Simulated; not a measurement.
# C2HClFSi (doublet): from a generated start to a stationary point

Aim: relax a generated start of C2HClFSi (doublet) and see which bonds hold.

The runs use an electronic-structure code, Gaussian basis; UKS PBE0/def2-SVP.

## (1) Where the work starts

6 atoms, charge 0, spin multiplicity 2.

Atoms are counted from 1 here; the program's logs count them from 0.

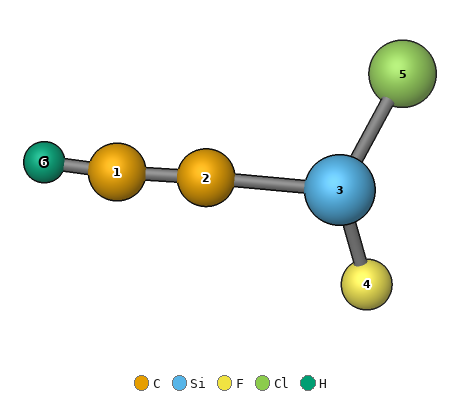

As it starts; carbon amber, silicon blue, fluorine yellow, chlorine green, hydrogen teal; atoms are numbered from 1 in the order of the file.

As a file:

| atom | x (Å) | y (Å) | z (Å) |
| --- | --- | --- | --- |
| C1 | 1.6475 | -0.4792 | 1.2153 |
| C2 | 0.6464 | -0.2292 | 0.4952 |
| Si3 | -0.8546 | 0.1004 | -0.6152 |
| F4 | -1.4811 | -1.2674 | -0.9634 |
| Cl5 | -2.1310 | 1.3848 | 0.3203 |
| H6 | 2.4681 | -0.6164 | 1.8351 |

The start is a generated structure. Sticks and bond lists go by distance. 

## (2) The run

in.yaml

```yaml
crystal:
  periodic: [false, false, false]
  atoms:
    - {symbol: C, position_ang: [1.647500, -0.479200, 1.215300]}
    - {symbol: C, position_ang: [0.646400, -0.229200, 0.495200]}
    - {symbol: Si, position_ang: [-0.854600, 0.100400, -0.615200]}
    - {symbol: F, position_ang: [-1.481100, -1.267400, -0.963400]}
    - {symbol: Cl, position_ang: [-2.131000, 1.384800, 0.320300]}
    - {symbol: H, position_ang: [2.468100, -0.616400, 1.835100]}
basis:
  gaussian: {orbitals: def2-SVP}
magnetization: {spin_polarized: true, initial_magnetization: 1}
hamiltonian: {xc: pbe0}
relax: {f_tol: 0.01, max_steps: 150}
```

Started as:

```bash
> dft run in.yaml --threads 1 --pin off --events-out ev --progress --plain --max-ram 16896MiB --backend cuda --devices 0, --max-vram 18GiB
```

Standard output:

```text
Functional definition: PBE0
  name "PBE0"
  cite "Adamo & Barone, J. Chem. Phys. 110, 6158 (1999) doi:10.1063/1.478522"
  cite "Perdew, Burke & Ernzerhof, Phys. Rev. Lett. 77, 3865 (1996) doi:10.1103/PhysRevLett.77.3865"
  parent pbe
  parameter a = 0.25
  parameter kappa = 0.804
  parameter beta = 0.06672455060314922
  exchange = (1 - a)*pbe_x(kappa = kappa, mu = beta*pi^2/3) + a*exact_x
  correlation = pbe_c(beta = beta)
866 factors; integrals over basis functions are off by at most 2.9e-4 eV
mean field evaluation 1: about -25178.7888 eV, gradient 3.2e1 eV
mean field evaluation 2: about -25169.1083 eV, gradient 5.0e1 eV
mean field evaluation 4: about -25183.7489 eV, gradient 7.9e0 eV
mean field evaluation 8: about -25184.0766 eV, gradient 5.2e-1 eV
mean field evaluation 16: about -25184.0783 eV, gradient 4.4e-4 eV
mean field -25184.07826464 eV, -925.4978058443 hartree, gradient 4.9e-5 eV, S^2 0.752273; 0 other end points of the search recorded, 0 dependent functions left out
the calculation of the forces begins
reference -25184.07828794 eV, -925.4978067006 hartree; 27, 26 occupied and 56, 57 virtual orbitals, 866 factors
relax step   1: F+E_penalty+E_count = -25184.07826464 eV  Δ(F+E_penalty+E_count) = +0.000e0 eV  max|allowed force component| = 4.392e0 eV/Å  Δτ_max = 0.0000 Å  (37 SCF iters, accepted)
these checks for a lower state are left out or cut short: starts, cluster_reference, orbital_swaps, neighbouring_geometries, increment
866 factors; integrals over basis functions are off by at most 3.0e-4 eV
mean field -25184.33385170 eV, -925.5071984954 hartree, gradient 9.3e-6 eV, S^2 0.752011; 0 other end points of the search recorded, 0 dependent functions left out
the calculation of the forces begins
reference -25184.33387464 eV, -925.5071993383 hartree; 27, 26 occupied and 56, 57 virtual orbitals, 866 factors
relax step   2: F+E_penalty+E_count = -25184.33385170 eV  Δ(F+E_penalty+E_count) = -2.556e-1 eV  max|allowed force component| = 1.312e0 eV/Å  Δτ_max = 0.0886 Å  (40 SCF iters, accepted)
these checks for a lower state are left out or cut short: starts, cluster_reference, orbital_swaps, neighbouring_geometries, increment
866 factors; integrals over basis functions are off by at most 3.0e-4 eV
mean field evaluation 32: about -25184.3688 eV, gradient 7.3e-2 eV
mean field -25184.38739721 eV, -925.5091662565 hartree, gradient 2.6e-5 eV, S^2 0.752246; 0 other end points of the search recorded, 0 dependent functions left out
the calculation of the forces begins
reference -25184.38742025 eV, -925.5091671033 hartree; 27, 26 occupied and 56, 57 virtual orbitals, 866 factors
relax step   3: F+E_penalty+E_count = -25184.38739721 eV  Δ(F+E_penalty+E_count) = -5.355e-2 eV  max|allowed force component| = 5.095e-1 eV/Å  Δτ_max = 0.0536 Å  (39 SCF iters, accepted)
these checks for a lower state are left out or cut short: starts, cluster_reference, orbital_swaps, neighbouring_geometries, increment
866 factors; integrals over basis functions are off by at most 3.0e-4 eV
mean field -25184.39224152 eV, -925.5093442818 hartree, gradient 1.5e-5 eV, S^2 0.752349; 0 other end points of the search recorded, 0 dependent functions left out
the calculation of the forces begins
reference -25184.39226453 eV, -925.5093451273 hartree; 27, 26 occupied and 56, 57 virtual orbitals, 866 factors
relax step   4: F+E_penalty+E_count = -25184.39224152 eV  Δ(F+E_penalty+E_count) = -4.844e-3 eV  max|allowed force component| = 1.354e-1 eV/Å  Δτ_max = 0.0125 Å  (40 SCF iters, accepted)
these checks for a lower state are left out or cut short: starts, cluster_reference, orbital_swaps, neighbouring_geometries, increment
866 factors; integrals over basis functions are off by at most 2.9e-4 eV
mean field -25184.39376763 eV, -925.5094003652 hartree, gradient 1.4e-5 eV, S^2 0.752421; 0 other end points of the search recorded, 0 dependent functions left out
the calculation of the forces begins
reference -25184.39379064 eV, -925.5094012110 hartree; 27, 26 occupied and 56, 57 virtual orbitals, 866 factors
relax step   5: F+E_penalty+E_count = -25184.39376763 eV  Δ(F+E_penalty+E_count) = -1.526e-3 eV  max|allowed force component| = 1.381e-1 eV/Å  Δτ_max = 0.0096 Å  (41 SCF iters, accepted)
these checks for a lower state are left out or cut short: starts, cluster_reference, orbital_swaps, neighbouring_geometries, increment
866 factors; integrals over basis functions are off by at most 2.9e-4 eV
mean field -25184.39706339 eV, -925.5095214821 hartree, gradient 1.6e-5 eV, S^2 0.752555; 0 other end points of the search recorded, 0 dependent functions left out
the calculation of the forces begins
reference -25184.39708638 eV, -925.5095223269 hartree; 27, 26 occupied and 56, 57 virtual orbitals, 866 factors
relax step   6: F+E_penalty+E_count = -25184.39706339 eV  Δ(F+E_penalty+E_count) = -3.296e-3 eV  max|allowed force component| = 9.773e-2 eV/Å  Δτ_max = 0.0401 Å  (40 SCF iters, accepted)
these checks for a lower state are left out or cut short: starts, cluster_reference, orbital_swaps, neighbouring_geometries, increment
866 factors; integrals over basis functions are off by at most 2.9e-4 eV
mean field evaluation 64: about -25184.3976 eV, gradient 1.8e-5 eV
mean field -25184.39756854 eV, -925.5095400461 hartree, gradient 1.8e-5 eV, S^2 0.752624; 0 other end points of the search recorded, 0 dependent functions left out
the calculation of the forces begins
reference -25184.39759157 eV, -925.5095408923 hartree; 27, 26 occupied and 56, 57 virtual orbitals, 866 factors
relax step   7: F+E_penalty+E_count = -25184.39756854 eV  Δ(F+E_penalty+E_count) = -5.051e-4 eV  max|allowed force component| = 7.650e-2 eV/Å  Δτ_max = 0.0126 Å  (39 SCF iters, accepted)
these checks for a lower state are left out or cut short: starts, cluster_reference, orbital_swaps, neighbouring_geometries, increment
866 factors; integrals over basis functions are off by at most 2.8e-4 eV
mean field -25184.39795012 eV, -925.5095540689 hartree, gradient 1.6e-5 eV, S^2 0.752680; 0 other end points of the search recorded, 0 dependent functions left out
the calculation of the forces begins
reference -25184.39797312 eV, -925.5095549142 hartree; 27, 26 occupied and 56, 57 virtual orbitals, 866 factors
relax step   8: F+E_penalty+E_count = -25184.39795012 eV  Δ(F+E_penalty+E_count) = -3.816e-4 eV  max|allowed force component| = 1.450e-2 eV/Å  Δτ_max = 0.0129 Å  (39 SCF iters, accepted)
these checks for a lower state are left out or cut short: starts, cluster_reference, orbital_swaps, neighbouring_geometries, increment
866 factors; integrals over basis functions are off by at most 2.8e-4 eV
mean field -25184.39799165 eV, -925.5095555952 hartree, gradient 2.1e-5 eV, S^2 0.752685; 0 other end points of the search recorded, 0 dependent functions left out
the calculation of the forces begins
reference -25184.39801466 eV, -925.5095564406 hartree; 27, 26 occupied and 56, 57 virtual orbitals, 866 factors
relax step   9: F+E_penalty+E_count = -25184.39799165 eV  Δ(F+E_penalty+E_count) = -4.154e-5 eV  max|allowed force component| = 9.176e-3 eV/Å  Δτ_max = 0.0027 Å  (30 SCF iters, accepted)
866 factors; integrals over basis functions are off by at most 2.8e-4 eV
mean field evaluation 96: about -25184.3980 eV, gradient 5.8e-4 eV
mean field -25184.39799165 eV, -925.5095555952 hartree, gradient 2.1e-5 eV, S^2 0.752685; 1 other end points of the search recorded, 0 dependent functions left out
the calculation of the forces begins
reference -25184.39801466 eV, -925.5095564406 hartree; 27, 26 occupied and 56, 57 virtual orbitals, 866 factors
Total energy: -25184.39801466 eV, -925.5095564406 hartree
Atom 0 at     1.609239    -0.443479     1.204559 Å, force     0.008783     0.000102    -0.009176 eV/Å
Atom 1 at     0.601784    -0.251874     0.546554 Å, force    -0.004310    -0.000941     0.002558 eV/Å
Atom 2 at    -0.763652     0.114360    -0.594238 Å, force    -0.002587    -0.005236     0.001114 eV/Å
Atom 3 at    -1.517181    -1.269613    -0.971543 Å, force     0.000045     0.002462    -0.002539 eV/Å
Atom 4 at    -2.126568     1.363100     0.306392 Å, force     0.001814     0.001567     0.001356 eV/Å
Atom 5 at     2.491677    -0.619494     1.795576 Å, force    -0.003745     0.002047     0.006686 eV/Å
Dipole moment:     0.446692     0.062566     0.092143 e Å
```

Wall time 14 s (1 × NVIDIA H100 80GB HBM3 with 1 thread of AMD EPYC 7R13 (Zen 3), shared host); peak host memory 1.7 GiB.

Step by step:

| step | energy from step 1 (eV) | largest force component (eV/Å) |
| --- | --- | --- |
| 1 | 0.0000 | 4.3924 |
| 2 | -0.2556 | 1.3121 |
| 3 | -0.3091 | 0.5095 |
| 4 | -0.3140 | 0.1354 |
| 5 | -0.3155 | 0.1381 |
| 6 | -0.3188 | 0.0977 |
| 7 | -0.3193 | 0.0765 |
| 8 | -0.3197 | 0.0145 |
| 9 | -0.3197 | 0.0092 |

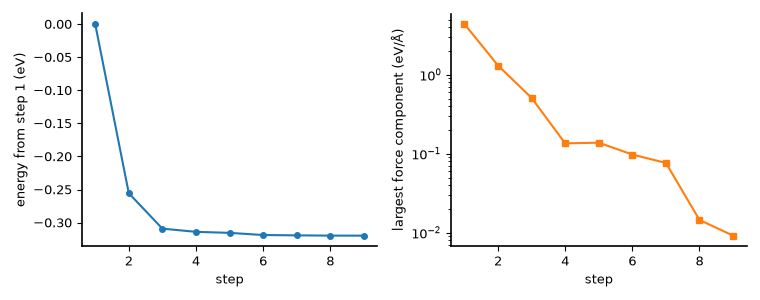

Energy and force, step by step.

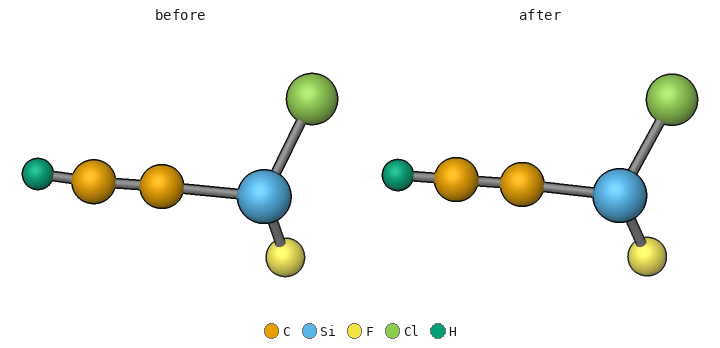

The geometry before (left) and after (right).

Bond lengths before and after, largest changes first:

| bond | before (Å) | after (Å) | change (Å) |
| --- | --- | --- | --- |
| C2–Si3 | 1.896 | 1.817 | -0.079 |
| Si3–F4 | 1.544 | 1.620 | +0.076 |
| C1–C2 | 1.258 | 1.218 | -0.040 |
| C1–H6 | 1.037 | 1.077 | +0.039 |
| Si3–Cl5 | 2.038 | 2.056 | +0.018 |

Mulliken charges at the end point, from the report:

| atom | value (e) |
| --- | --- |
| C1 | -0.18 |
| C2 | -0.05 |
| Si3 | 0.71 |
| F4 | -0.32 |
| Cl5 | -0.23 |
| H6 | 0.07 |

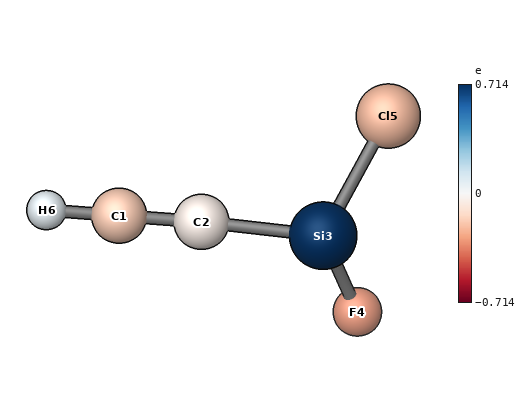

Mulliken charges at the end point, from the report, as colours on the atoms.

At the end: Bond lengths: C1–C2 1.218 Å, C1–H6 1.077 Å, C2–Si3 1.817 Å, Si3–F4 1.620 Å, Si3–Cl5 2.056 Å. Angles: C2–C1–H6 179.3°, C1–C2–Si3 172.9°, C2–Si3–F4 108.9°, C2–Si3–Cl5 110.2°, F4–Si3–Cl5 108.2°.

## (3) Summary of results

```
                  quantity           value
                     steps               9
             energy gained        0.320 eV
shift from the start (rms)         0.059 Å
              total energy  -25184.3980 eV
             dipole moment          2.21 D
                      ⟨S²⟩           0.753
```

**Reading.** The bonds of the start are those of the end. C2–Si3 went from 1.896 to 1.817 Å. No vibrations were run, so this is a stationary point, not a proven minimum, and this spin need not be the ground state's.
